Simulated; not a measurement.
# Run report: TiAl, single-point calculation

- system: TiAl (2 atoms in the cell)
- method: DFT, PBEsol, plane waves, PAW, no spin polarisation

The structure derives from a Materials Project entry. Some settings of this run were made unusual or wrong on purpose. Figures and captions count atoms from 1; the log counts them from 0 in places.

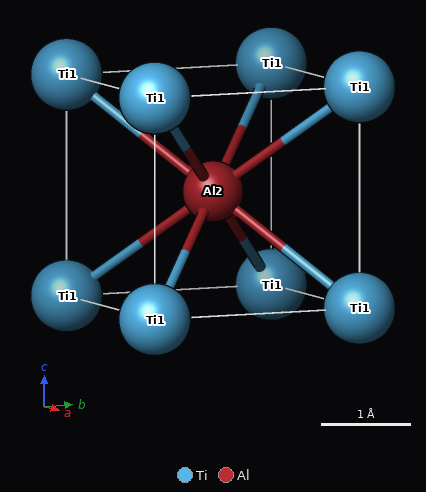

Fig. 1: The input geometry (ball-and-stick view of the cell of the calculation, seen slightly off an axis; atoms are numbered from 1 in the order of the input).

### Input
```yaml
crystal:
  lattice:
    - [2.52517926, 0.0, 0.0]
    - [0.0, 2.52517926, 0.00631295]
    - [0.0, 0.00631295, 2.52517926]
  atoms:
    - { symbol: Ti, position: [0.0, 0.0, 0.0] }
    - { symbol: Al, position: [0.5, 0.5, 0.5] }
basis:
  ecutwfc: 420
kpoints:
  mp_grid: { grid: [20, 20, 20] }
hamiltonian:
  xc: pbesol
scf:
  occupations: { method: gaussian, width: 0.15 }
  max_iter: 60
output:
  forces: true
  eigenvalues: true
  stress: true
```

Launch command:
```bash
dft run input.yaml --threads 1 --pin off --max-ram 2560MiB --backend cpu --events-out ev --progress --plain --runs-dir out
```

### The program's output
```
Engine: dft, x86_64-unknown-linux-gnu
Pseudopotentials: kind: paw
Pseudopotential: Ti, paw, valence charge 12, recommended cutoff 420 eV (normal), Ti.paw
Pseudopotential: Al, paw, valence charge 3, recommended cutoff 420 eV (normal), Al.paw
Functional definition: PBEsol
  exchange = pbesol_x
  correlation = pbesol_c
Crystal: 2 atoms, lattice volume = 16.102 Å³
Basis set: ecut = 420 eV, 305 PW (Γ), exchange–correlation on 36×36×36 points (8 copies of the dense FFT grid, shifted against one another)
Bands: 12, of which v1, the nominal top of the filled ones, is band 8 counted from 1 (7 counted from 0)
Symmetry: 8 space group operations
Space group: Cmmm (ITA 65), of the structure as read, at distance tolerance 2.5e-5 Å
k-points: 1221 of 8000
Non-local potential: Ti, projectors of the file, l = 0: 3, l = 1: 2, l = 2: 3, l = 3: 1
Non-local potential: Al, projectors of the file, l = 0: 2, l = 1: 2, l = 2: 1
PAW form: soft (Blöchl's): semilocal exchange-correlation on the pseudo side does not see the compensation charge
PAW frozen core: Ti, regenerated for the run's functional, and the local potential with it (the file was generated under x = pbe(κ = 0.804, μ = 0.2195149727645171), c = pbe(β = 0.06672455060314922))
PAW frozen core: Al, regenerated for the run's functional, and the local potential with it (the file was generated under x = pbe(κ = 0.804, μ = 0.2195149727645171), c = pbe(β = 0.06672455060314922))
PAW one-centre angular grid: Ti, 590 points (default); XC on 64 Gauss nodes
PAW one-centre angular grid: Al, 110 points (default); XC on 64 Gauss nodes
Initial density: superposition of atomic densities (neutral atoms: chi_scale 0, normalization atom), corrected by the library's trained network
Initial wavefunctions: pseudopotential atomic-orbital guess
Functional: x = pbesol(κ = 0.804, μ = 0.12345679012345678), c = pbesol(β = 0.046)
SCF iter   1: F=—  HF=-2991.289765 eV  |F-HF|=—  |Δ(HF+E_count)|=         —  Δρ=4.83e-2  dr2=3.58e-1  ethr=1.77e-3  ⟨swp⟩=5.1  Hψ=78368  notcnv=0
preconditioner: auto → none  [metal: Δε(μ)=0.003 eV  Ē_g=21.953 eV  σ=0.150 eV  W_gap=0.01  n_scr=6 (ndim 8)  ℏωp=33.4 eV  f_vac=0.000  D(μ)=1.13/eV (n_scr^D=18)  sad-step TF]
SCF iter   2: F=—  HF=-2991.227656 eV  |F-HF|=—  |Δ(HF+E_count)|=   6.21e-2  Δρ=3.15e-2  dr2=1.69e-1  ethr=1.77e-3  ⟨swp⟩=2.0  Hψ=26886  notcnv=0  defer=177
SCF iter   3: F=—  HF=-2991.172263 eV  |F-HF|=—  |Δ(HF+E_count)|=   5.54e-2  Δρ=2.24e-3  dr2=1.82e-4  ethr=1.12e-3  ⟨swp⟩=2.3  Hψ=24592  notcnv=0  defer=178
SCF iter   4: F=—  HF=-2991.172325 eV  |F-HF|=—  |Δ(HF+E_count)|=   6.26e-5  Δρ=1.22e-4  dr2=6.07e-7  ethr=1.21e-6  ⟨swp⟩=2.6  Hψ=28927  notcnv=0  defer=226
SCF iter   5: F=—  HF=-2991.172173 eV  |F-HF|=—  |Δ(HF+E_count)|=   1.52e-4  Δρ=1.49e-5  dr2=2.30e-8  ethr=6.67e-10  ⟨swp⟩=4.9  Hψ=73651  notcnv=0
SCF iter   6: F=-2991.172173 eV  HF=-2991.172173 eV  |F-HF|=5.21e-10  |Δ(HF+E_count)|=   8.29e-9  Δρ=2.69e-6  dr2=6.54e-10  ethr=1.54e-10  ⟨swp⟩=2.2  Hψ=48623  notcnv=0
SCF 1 converged in 6 iterations: F = -2991.172173 eV  dr2 = 6.54e-10
  greatest PAW one-centre occupation: 0.999 electrons in one spin orbital (limit 2), on the Ti atom at site 0 (counted from 0), in its partial waves of l = 0
SCF converged after 6 iterations
Free energy (F): -2991.172173 eV
Harris-Foulkes:  -2991.172173 eV  (|F-HF|=5.21e-10)
Internal energy: -2991.157875 eV  (E = F + TS)
E sigma→0 (E₀):  -2991.165024 eV
Entropy (-TS):   -0.014298 eV (-7.149 meV/atom)
Fermi energy:    23.508175 eV
--- Per-component energies (eV) ---
  E_band       = 22.697195
  E_kinetic    = 339.443721
  E_local      = -653.514942  (includes V_loc(G=0)·N_el)
  E_nonlocal   = 30.935890
  E_hartree    = 330.450396
  E_xc         = -149.675650
  E_vxc        = -168.157918  (∫ρ·V_xc dr)
  E_paw        = -1486.596759  (= ΣΔE_a)
  E_vpaw       = -186.909826  (= ΣTr[D̂ρ^β])
  E_aug_tail   = 0.000118  (compensation charges beyond the density's cutoff)
  E_ewald      = -1402.359172
  E_core_change = 0.158523  (= ΣΔE_core)
  E_smearing   = -0.014298  (= −TS)
  E_closure    = 0.000000  (closes the sum)
  Σ components = -2991.172173   (vs F -2991.172173, Δ=0.00e0)
--- Forces (eV/Å), atoms counted from 1 ---
  atom   1  Ti    -0.00000000     0.00000000    -0.00000000
  atom   2  Al     0.00000000     0.00000000     0.00000000
  max |Σ_I F_I| component: 2.47e-31 eV/Å
--- Stress (GPa, compression-positive) ---
      274.881119       0.000000       0.000000
        0.000000     274.850863      -1.469333
       -0.000000      -1.469333     274.850863
  P = ⅓ Tr σ = 274.8609 GPa (2748.609 kbar)
--- Band table (eV; the first three rows and the last of 1221) ---
  k-point 0: bands = ["-31.9710", "-7.8398", "-7.8292", "-7.8184", "12.1785", "19.4349", "19.4353", "27.2905", "27.3153", "27.3413", "33.3966", "33.4237"]
  k-point 1: bands = ["-31.9647", "-7.8776", "-7.8256", "-7.8234", "12.2577", "19.4740", "19.4804", "27.1736", "27.1770", "27.3344", "33.1388", "33.5770"]
  k-point 2: bands = ["-31.9462", "-8.0091", "-7.8153", "-7.8146", "12.4898", "19.5897", "19.6047", "26.8081", "26.8085", "27.3737", "32.4911", "33.9908"]
  k-point 1220: bands = ["-31.2426", "-8.9583", "-8.9560", "-8.9534", "17.7009", "17.7254", "17.7498", "30.0847", "30.0849", "30.1190", "30.4633", "30.5312"]
```

### What the run reported

| quantity | value |
| --- | --- |
| outcome | converged |
| space group (tolerance 0.01 Å) | Cmmm (65) |
| electrons treated | 15 |
| free energy | −2991.1722 eV |
| Fermi energy | 23.508 eV |
| gap on the k-point mesh | none (metallic) |
| pressure | 274.86 GPa |
| largest force (length of the vector) | under 0.001 eV/Å |
| hardware | 1 thread of AMD EPYC (Zen 5), 32 GiB of memory available, shared host |
| wall time | 7.8 s |
| peak memory | 0.58 GiB |

### Diagnosis

A setting was made wrong on purpose: a lattice far too small (`crystal.lattice`). The atoms are squeezed together and the pressure is enormous. The program still converged, but the numbers can't be taken as results for the intended system.
